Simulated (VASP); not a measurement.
# ZnSe (Stilleite) with rev-vdW-DF2: from relaxation to properties, part 2 of 5

Wanted: the relaxed cell of ZnSe (Stilleite) and its properties. The start is a cell from a database of measured crystal structures.

VASP 6.6.1, plane waves and PAW; the level of theory is named at each step.

So far, gap on the k-mesh (eV): step 2 (full relaxation (rev-vdW-DF2)) 1.11. The relaxed cell has a = 5.693 Å (conventional setting).

## (4) Density, ELF and potential (rev-vdW-DF2)

Level of this step: rev-vdW-DF2; plane waves and PAW (Zn, Se) (VASP).

A single point on the relaxed cell gives a clean self-consistent state, with density, ELF and potential written out.

Contents of INCAR:

```
SYSTEM = ZnSe
PREC = Accurate
ENCUT = 400
EDIFF = 1E-06
NELM = 100
ISMEAR = 0
SIGMA = 0.05
LREAL = .FALSE.
ALGO = Normal
GGA = MK
AGGAC = 0
LUSE_VDW = .TRUE.
PARAM1 = 0.1234
PARAM2 = 0.711357
ZAB_VDW = -1.8867
LASPH = .TRUE.
NBANDS = 15
LORBIT = 11
LWAVE = .FALSE.
LCHARG = .TRUE.
ISIF = 2
LELF = .TRUE.
LVHAR = .TRUE.
```

Contents of POSCAR:

```
ZnSe
1.0
    0.0000000000      2.8464735137      2.8464735137
    2.8464735137      0.0000000000      2.8464735137
    2.8464735137      2.8464735137      0.0000000000
Zn Se
1 1
Direct
    0.0000000000      0.0000000000      0.0000000000
    0.2500000000      0.2500000000      0.2500000000
```

Contents of KPOINTS:

```
Automatic mesh
0
Gamma
8 8 8
0 0 0
```

The projector-augmented-wave data sets are Zn and Se (PBE family, release 64).

Launch:

```bash
> mpirun -np 2 vasp_std
```

The program printed:

```text
[banner, memory and clock lines left out]
running    2 mpi-ranks, on    1 nodes
 distrk:  each k-point on    2 cores,    1 groups
 distr:  one band on    1 cores,    2 groups

 POSCAR found type information on POSCAR ZnSe
 POSCAR found :  2 types and       2 ions
 [... a notice as in an earlier step ...]

 [... a notice as in an earlier step ...]

 LDA part: xc-table for (Slater+PW92), standard interpolation
|                                                                             |
|           W    W    AA    RRRRR   N    N  II  N    N   GGGG   !!!           |
|           W    W   A  A   R    R  NN   N  II  NN   N  G    G  !!!           |
|           W    W  A    A  R    R  N N  N  II  N N  N  G       !!!           |
|           W WW W  AAAAAA  RRRRR   N  N N  II  N  N N  G  GGG   !            |
|           WW  WW  A    A  R   R   N   NN  II  N   NN  G    G                |
|           W    W  A    A  R    R  N    N  II  N    N   GGGG   !!!           |
|                                                                             |
|     The number of bands has been changed from the values supplied in        |
|     The orbitals not found in the WAVECAR file will be initialized with     |
|     random numbers, which is usually adequate. For correlated               |
|     calculations, however, you should redo the groundstate calculation.     |
|     I found NBANDS = 15. Now, NBANDS = 16.                                  |
|                                                                             |

 POSCAR, INCAR and KPOINTS ok, starting setup
 FFT: planning ... GRIDC
 FFT: planning ... GRID_SOFT
 FFT: planning ... GRID
 WAVECAR not read
 entering main loop
       N       E                     dE             d eps       ncg     rms          rms(c)
DAV:   1     0.809181964902E+02    0.80918E+02   -0.75856E+03   936   0.107E+03
DAV:   2     0.241629501217E+01   -0.78502E+02   -0.74033E+02  1040   0.219E+02
DAV:   3    -0.213524739678E+01   -0.45515E+01   -0.45367E+01  1088   0.555E+01
DAV:   4    -0.216845256277E+01   -0.33205E-01   -0.33202E-01  1192   0.515E+00
DAV:   5    -0.216860918498E+01   -0.15662E-03   -0.15662E-03  1080   0.312E-01    0.449E+00
DAV:   6    -0.189657338700E+01    0.27204E+00   -0.53657E-01  1376   0.229E+01    0.341E+00
DAV:   7    -0.187844964749E+01    0.18124E-01   -0.14211E-01  1120   0.337E+00    0.146E+00
DAV:   8    -0.187763155574E+01    0.81809E-03   -0.36115E-03  1248   0.611E-01    0.439E-01
DAV:   9    -0.187757291169E+01    0.58644E-04   -0.84929E-04  1040   0.234E-01    0.625E-02
DAV:  10    -0.187761107943E+01   -0.38168E-04   -0.10325E-04  1168   0.744E-02    0.182E-02
DAV:  11    -0.187760603870E+01    0.50407E-05   -0.18191E-05  1048   0.338E-02    0.304E-03
DAV:  12    -0.187760633965E+01   -0.30095E-06   -0.20241E-06  1080   0.864E-03
   1 F= -.18776063E+01 E0= -.18776063E+01  d E =-.233523E-13
```

Wall time 22 s (2 MPI ranks of AMD EPYC 7R43, shared host); peak memory 0.43 GiB.

OUTCAR, selected parts (step 4):

```text
The static configuration has the point symmetry T_d .

 Found     29 irreducible k-points:

   k-points           NKPTS =     29   k-points in BZ     NKDIM =     29   number of bands    NBANDS=     16

   NELECT =      18.0000    total number of electrons

 E-fermi :   1.6381

 k-point     1 :       0.0000    0.0000    0.0000
  band No.  band energies     occupation
    ...
      5      -4.8301      2.00000
      6      -4.8301      2.00000
      7       1.3999      2.00000
      8       1.3999      2.00000
      9       1.3999      2.00000
     10       2.5088      0.00000
     11       7.1742      0.00000
     12       7.1742      0.00000
     13       7.1742      0.00000
     14      11.1308      0.00000
    ...

 k-point     2 :       0.1250    0.0000    0.0000
  band No.  band energies     occupation
    ...
      5      -4.8313      2.00000
      6      -4.8313      2.00000
      7       0.0579      2.00000
      8       1.2516      2.00000
      9       1.2516      2.00000
     10       3.5295      0.00000
     11       7.0897      0.00000
     12       7.4223      0.00000
     13       7.4224      0.00000
     14      12.0075      0.00000
    ...

Total vdW correction in eV:      3.3263381

  Total       -0.0016299     -0.0016299     -0.0016299      0.0000000     -0.0000000     -0.0000000
  in kB       -0.0566140     -0.0566140     -0.0566140      0.0000000     -0.0000000     -0.0000000
  external PRESSURE =      -0.0566140 kB  Pullay stress =       0.0000000 kB

  FREE ENERGIE OF THE ION-ELECTRON SYSTEM (eV)
  ---------------------------------------------------
  free  energy   TOTEN  =        -1.8776063397 eV

  energy  without entropy=       -1.8776063397  energy(sigma->0) =       -1.87760634

Total vdW correction in eV:      3.3263572

[... 10 parts as in an earlier step ...]

[... 4 further parts left out ...]
```

This step gave:

| Property | Result |
| --- | --- |
| SCF cycles | 12 |
| bands | 16 |
| Fermi energy | 1.638 eV |
| pressure | -0.005661 GPa |

Valence electrons inside each PAW sphere by angular momentum. Sphere charges, by row:

| atom | s (e) | p (e) | d (e) | tot (e) |
| --- | --- | --- | --- | --- |
| Zn1 | 0.539 | 0.438 | 9.787 | 10.76 |
| Se2 | 1.443 | 2.411 | 0.029 | 3.884 |

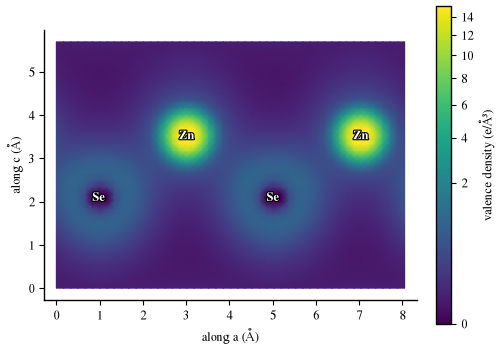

Valence density in the ac plane of a cell with a along [110], b along [-110] and c along [001] of the cube at fractional y = 0.000, with atoms of Zn and Se within 0.2 Å of it. It is the smooth field of the valence electrons, not physical close to the nuclei. The map starts off the cell's origin, so that atoms lie inside it. The colour scale is stretched toward low values.

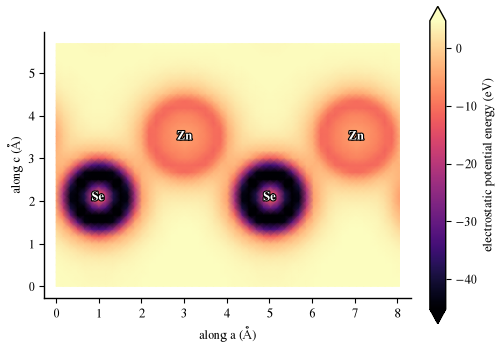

Electrostatic potential energy in the ac plane of a cell with a along [110], b along [-110] and c along [001] of the cube at fractional y = 0.000, with atoms of Zn and Se within 0.2 Å of it. With pseudopotentials it is smooth inside the atoms' cores, unlike the true potential. The map starts off the cell's origin, so that atoms lie inside it.

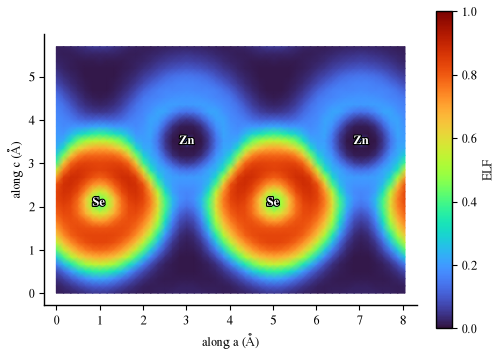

ELF in the ac plane of a cell with a along [110], b along [-110] and c along [001] of the cube at fractional y = 0.000, with atoms of Zn and Se within 0.2 Å of it. It is the smooth field of the valence electrons, not physical close to the nuclei. The map starts off the cell's origin, so that atoms lie inside it.

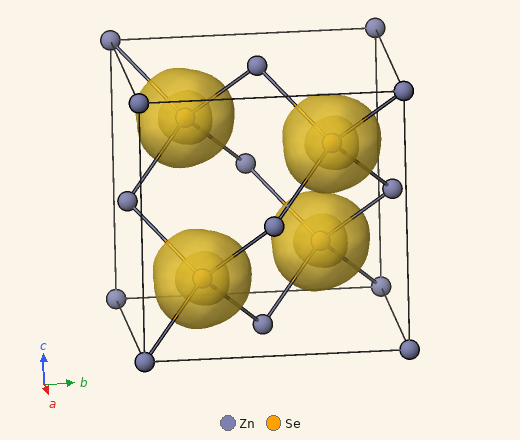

Surface of ELF = 0.8. Bonds to atoms that aren't drawn are left out.

In this run the pressure is -0.01 GPa, small enough to go on.

## (5) Bands along the symmetry lines (rev-vdW-DF2)

The mesh alone shows little of the dispersion and can miss band extrema, so KPOINTS_OPT adds a path through the symmetry points after the self-consistent cycle.

INCAR: that of step 4 with these lines changed.

```diff
@@ -16,8 +16,6 @@
 LASPH = .TRUE.
-NBANDS = 15
+NBANDS = 21
 LORBIT = 11
 LWAVE = .FALSE.
-LCHARG = .TRUE.
-ISIF = 2
-LELF = .TRUE.
-LVHAR = .TRUE.
+LCHARG = .FALSE.
+KPAR = 2
```

POSCAR is that of step 4.

KPOINTS is that of step 4.

Contents of KPOINTS_OPT:

```
Line mode
16
Line-mode
Reciprocal
  0.00000000   0.00000000   0.00000000 GAMMA
  0.50000000   0.00000000   0.50000000 X

  0.50000000   0.00000000   0.50000000 X
  0.50000000   0.25000000   0.75000000 W

  0.50000000   0.25000000   0.75000000 W
  0.37500000   0.37500000   0.75000000 K

  0.37500000   0.37500000   0.75000000 K
  0.00000000   0.00000000   0.00000000 GAMMA

  0.00000000   0.00000000   0.00000000 GAMMA
  0.50000000   0.50000000   0.50000000 L

  0.50000000   0.50000000   0.50000000 L
  0.62500000   0.25000000   0.62500000 U

  0.62500000   0.25000000   0.62500000 U
  0.50000000   0.25000000   0.75000000 W

  0.50000000   0.25000000   0.75000000 W
  0.50000000   0.50000000   0.50000000 L

  0.50000000   0.50000000   0.50000000 L
  0.37500000   0.37500000   0.75000000 K

  0.62500000   0.25000000   0.62500000 U
  0.50000000   0.00000000   0.50000000 X
```

Launch:

```bash
> mpirun -np 2 vasp_std
```

The program printed:

```text
[... set-up lines as in an earlier step ...]
 entering main loop
       N       E                     dE             d eps       ncg     rms          rms(c)
DAV:   1     0.960945793541E+02    0.96095E+02   -0.71115E+03  1231   0.815E+02
DAV:   2     0.515895534549E+01   -0.90936E+02   -0.83471E+02  1253   0.205E+02
DAV:   3    -0.209599278776E+01   -0.72549E+01   -0.71809E+01  1453   0.562E+01
DAV:   4    -0.216837563893E+01   -0.72383E-01   -0.72355E-01  1411   0.566E+00
DAV:   5    -0.216860918248E+01   -0.23354E-03   -0.23354E-03  1423   0.318E-01    0.449E+00
DAV:   6    -0.189824007405E+01    0.27037E+00   -0.36427E-01  1638   0.174E+01    0.341E+00
DAV:   7    -0.187859334615E+01    0.19647E-01   -0.10652E-01  1411   0.246E+00    0.147E+00
DAV:   8    -0.187763839528E+01    0.95495E-03   -0.34405E-03  1656   0.587E-01    0.430E-01
DAV:   9    -0.187757278711E+01    0.65608E-04   -0.93017E-04  1333   0.191E-01    0.634E-02
DAV:  10    -0.187761508989E+01   -0.42303E-04   -0.11532E-04  1403   0.602E-02    0.200E-02
DAV:  11    -0.187760600034E+01    0.90895E-05   -0.18286E-05  1442   0.311E-02    0.382E-03
DAV:  12    -0.187760633303E+01   -0.33269E-06   -0.24374E-06  1423   0.791E-03
   1 F= -.18776063E+01 E0= -.18776063E+01  d E =-.427095E-17
 Start KPOINTS_OPT (optional k-point list driver)
k-point batch [1-29\160]
       N       E                     dE             ncg
DAV:   1     0.699758131745E+03   -0.11561E+05     1231
DAV:   2    -0.201688146738E+04   -0.27166E+04     1281
DAV:   3    -0.223068701824E+04   -0.21381E+03     1412
DAV:   4    -0.223273532051E+04   -0.20483E+01     1482
DAV:   5    -0.223274141458E+04   -0.60941E-02     1391
DAV:   6    -0.223274144702E+04   -0.32439E-04     1452
DAV:   7    -0.223274144722E+04   -0.20692E-06     1175
[...]
k-point batch [146-160\160]
       N       E                     dE             ncg
DAV:   1     0.824117154679E+04   -0.85662E+04      651
DAV:   2     0.685443233973E+04   -0.13867E+04      658
DAV:   3     0.674643562733E+04   -0.10800E+03      787
DAV:   4     0.674540062923E+04   -0.10350E+01      725
DAV:   5     0.674539751167E+04   -0.31176E-02      741
DAV:   6     0.674539749370E+04   -0.17969E-04      720
DAV:   7     0.674539749357E+04   -0.12570E-06      606
```

Run time: 67 s. Hardware: 2 MPI ranks; peak memory 0.57 GiB; 2 min of CPU time.

OUTCAR, selected parts (step 5):

```text
   k-points           NKPTS =     29   k-points in BZ     NKDIM =     29   number of bands    NBANDS=     21

   NELECT =      18.0000    total number of electrons

 E-fermi :   1.6796

 k-point     1 :       0.0000    0.0000    0.0000
  band No.  band energies     occupation
    ...
      5      -4.8301      2.00000
      6      -4.8301      2.00000
      7       1.3999      2.00000
      8       1.3999      2.00000
      9       1.3999      2.00000
     10       2.5088      0.00000
     11       7.1741      0.00000
     12       7.1741      0.00000
     13       7.1741      0.00000
     14      11.1309      0.00000
    ...

Total vdW correction in eV:      3.3263458

  Total        0.0001628      0.0001628      0.0001628      0.0000000      0.0000000     -0.0000000
  in kB        0.0056537      0.0056537      0.0056537      0.0000000      0.0000000     -0.0000000
  external PRESSURE =       0.0056537 kB  Pullay stress =       0.0000000 kB

  FREE ENERGIE OF THE ION-ELECTRON SYSTEM (eV)
  ---------------------------------------------------
  free  energy   TOTEN  =        -1.8776063330 eV

  energy  without entropy=       -1.8776063330  energy(sigma->0) =       -1.87760633

Total vdW correction in eV:      3.3263498

[... 9 parts as in an earlier step ...]

[... 8 further parts left out ...]
```

Spin-orbit coupling is off here; it would split degenerate levels, and it lifts a valence top of Se p states by about 0.1 eV.

This step gave:

```
bands                             : 21
Fermi energy                      : 1.680 eV
pressure                          : 5.65e-4 GPa
least gap on mesh and path        : 1.109 eV
least direct gap on mesh and path : 1.109 eV
```

The electronic bands at the labelled points (eV, zero at the valence-band top; v1 is the highest filled band, c1 the lowest empty one):

| point | v4 | v3 | v2 | v1 | c1 | c2 | c3 | c4 |
| --- | --- | --- | --- | --- | --- | --- | --- | --- |
| Γ | -6.23 | 0.00 | 0.00 | 0.00 | 1.11 | 5.77 | 5.77 | 5.77 |
| X | -6.06 | -4.73 | -2.14 | -2.14 | 2.93 | 3.39 | 10.53 | 11.08 |
| W | -5.94 | -4.64 | -2.73 | -2.61 | 5.41 | 5.43 | 6.86 | 7.65 |
| K | -5.98 | -4.68 | -3.04 | -1.75 | 3.51 | 5.50 | 8.93 | 9.17 |
| Γ | -6.23 | 0.00 | 0.00 | 0.00 | 1.11 | 5.77 | 5.77 | 5.77 |
| L | -6.08 | -5.16 | -0.85 | -0.85 | 2.43 | 6.34 | 6.34 | 8.42 |
| U | -5.98 | -4.68 | -3.04 | -1.75 | 3.51 | 5.50 | 8.93 | 9.17 |
| W | -5.94 | -4.64 | -2.73 | -2.61 | 5.41 | 5.43 | 6.86 | 7.65 |
| L | -6.08 | -5.16 | -0.85 | -0.85 | 2.43 | 6.34 | 6.34 | 8.42 |
| K | -5.98 | -4.68 | -3.04 | -1.75 | 3.51 | 5.50 | 8.93 | 9.17 |
| jump to U | -5.98 | -4.68 | -3.04 | -1.75 | 3.51 | 5.50 | 8.93 | 9.17 |
| X | -6.06 | -4.73 | -2.14 | -2.14 | 2.93 | 3.39 | 10.53 | 11.08 |

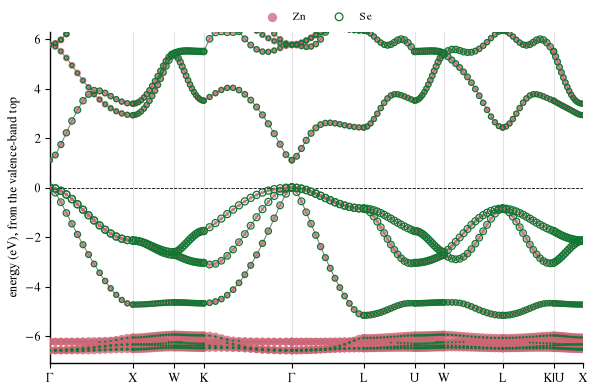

Electronic bands along the path; dots are coloured as in the legend, and their area grows with the weight.

The path finds the gap of the mesh within 0.02 eV, so the mesh comes close to both band edges.

## (6) Total and projected DOS (rev-vdW-DF2)

A density of states needs more k-points than a total energy; ISMEAR = -5 takes tetrahedra, and LORBIT projects the states on the PAW spheres. The mesh is finer than in the run before.

INCAR: that of step 5 with these lines changed.

```diff
@@ -5,3 +5,3 @@
 NELM = 100
-ISMEAR = 0
+ISMEAR = -5
 SIGMA = 0.05
@@ -21 +21,2 @@
 KPAR = 2
+NEDOS = 2001
```

POSCAR is that of step 5.

Contents of KPOINTS:

```
Automatic mesh
0
Gamma
12 12 12
0 0 0
```

Launch:

```bash
> mpirun -np 2 vasp_std
```

The program printed:

```text
[... set-up lines as in an earlier step ...]
 entering main loop
       N       E                     dE             d eps       ncg     rms          rms(c)
DAV:   1     0.995108311657E+02    0.99511E+02   -0.70092E+03  3042   0.813E+02
DAV:   2     0.543789490986E+01   -0.94073E+02   -0.86364E+02  3124   0.206E+02
DAV:   3    -0.209170871428E+01   -0.75296E+01   -0.74517E+01  3628   0.568E+01
DAV:   4    -0.216879686545E+01   -0.77088E-01   -0.77053E-01  3457   0.593E+00
DAV:   5    -0.216904685925E+01   -0.24999E-03   -0.24999E-03  3518   0.331E-01    0.449E+00
DAV:   6    -0.189894591582E+01    0.27010E+00   -0.36256E-01  4024   0.175E+01    0.341E+00
DAV:   7    -0.187942354965E+01    0.19522E-01   -0.10712E-01  3502   0.247E+00    0.147E+00
DAV:   8    -0.187847137673E+01    0.95217E-03   -0.34065E-03  4135   0.583E-01    0.431E-01
DAV:   9    -0.187840551217E+01    0.65865E-04   -0.92318E-04  3354   0.190E-01    0.632E-02
DAV:  10    -0.187844781165E+01   -0.42299E-04   -0.11516E-04  3510   0.603E-02    0.200E-02
DAV:  11    -0.187843862093E+01    0.91907E-05   -0.18439E-05  3610   0.313E-02    0.378E-03
DAV:  12    -0.187843895352E+01   -0.33259E-06   -0.24465E-06  3509   0.795E-03
   1 F= -.18784390E+01 E0= -.18784390E+01  d E =0.000000E+00
```

It took 52 s on 2 MPI ranks; peak memory 0.61 GiB; 91 s of CPU time.

Parts of OUTCAR (step 6):

```text
   k-points           NKPTS =     72   k-points in BZ     NKDIM =     72   number of bands    NBANDS=     21

   NELECT =      18.0000    total number of electrons

 E-fermi :   1.4132

 k-point     1 :       0.0000    0.0000    0.0000
  band No.  band energies     occupation
    ...
      5      -4.8300      2.00000
      6      -4.8300      2.00000
      7       1.3991      2.00000
      8       1.3991      2.00000
      9       1.3991      2.00000
     10       2.5084      0.00000
     11       7.1740      0.00000
     12       7.1740      0.00000
     13       7.1740      0.00000
     14      11.1307      0.00000
    ...

Total vdW correction in eV:      3.3261568

  Total       -0.0001275     -0.0001275     -0.0001275      0.0000000     -0.0000000      0.0000000
  in kB       -0.0044274     -0.0044274     -0.0044274      0.0000000     -0.0000000      0.0000000
  external PRESSURE =      -0.0044274 kB  Pullay stress =       0.0000000 kB

  FREE ENERGIE OF THE ION-ELECTRON SYSTEM (eV)
  ---------------------------------------------------
  free  energy   TOTEN  =        -1.8784389535 eV

  energy  without entropy=       -1.8784389535  energy(sigma->0) =       -1.87843895

Total vdW correction in eV:      3.3261611

[... 7 parts as in an earlier step ...]

[... 10 further parts left out ...]
```

This step gave:

| Quantity | Value |
| --- | --- |
| irreducible k-points | 72 |
| Fermi energy | 1.413 eV |
| pressure | -4.43e-4 GPa |

The density of states has structure finer than the step of the table below, so its rows give means over 2 eV, whole bins alone (the curve runs from -12.0 to 9.01 eV). Peaks (eV: height): total -6.5: 33.0, -6.2: 35.2; Se p -6.5: 1.13, -4.6: 1.01, -0.9: 0.867, 5.6: 0.284; Zn s -6.5: 0.118, -4.6: 0.978, 3.8: 0.409; Zn d -6.5: 29.7, -6.2: 34.0; Zn p -2.0: 0.188, 3.8: 0.144, 5.7: 0.220, 6.8: 0.419.

States under -12.0 eV and over 9.0 eV are left out. Density of states against energy, zero at the valence-band top; means over each step; values in states/eV/cell:

| energy (eV) | total | Se p | Zn s | Zn d | Zn p |
| --- | --- | --- | --- | --- | --- |
| -8 | 0 | 0 | 0 | 0 | 0 |
| -6 | 5.01 | 0.0922 | 0.0215 | 4.64 | 0.00620 |
| -4 | 0.892 | 0.226 | 0.186 | 0.0880 | 0.0194 |
| -2 | 1.67 | 0.675 | 0.0337 | 0.110 | 0.147 |
| 0 | 0.426 | 0.210 | 0.00205 | 0.0367 | 0.0288 |
| 2 | 0.112 | 0.0149 | 0.0275 | 0.00116 | 0.00480 |
| 4 | 1.15 | 0.149 | 0.200 | 0.0320 | 0.0790 |
| 6 | 1.37 | 0.150 | 0.0512 | 0.0413 | 0.217 |
| 8 | 1.17 | 0.161 | 0.0180 | 0.0435 | 0.182 |

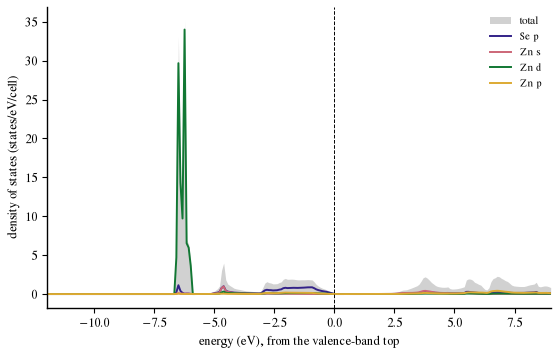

Density of states, plotted against energy.

The gap on this mesh is 1.11 eV. In the top eV of the valence band the largest shares in the PAW spheres are Se p 50 %, Zn d 9 % and Zn p 7 %. The rest lies in smaller channels or between the spheres.

(Part 2 of 5 ends here.)

[Lines on the potential files, build, host, timing and source positions are cut from VASP's logs without a mark.]

[Logs are printed without paths, hosts, clocks, repeated set-up lines and the standing remarks that a program may print on its own settings, such as how far it seeks lower states.]

[Hosts, paths, dates, database ids (printed as entryN), source tags and the programs' standing remarks are cut or masked in the printed files.]

[A measured line is paired with the nearest computed mode of its activity, which favours agreement.]

[In band tables of VASP the shares of atoms and orbitals are scaled to a sum of 1 inside the atoms' spheres.]
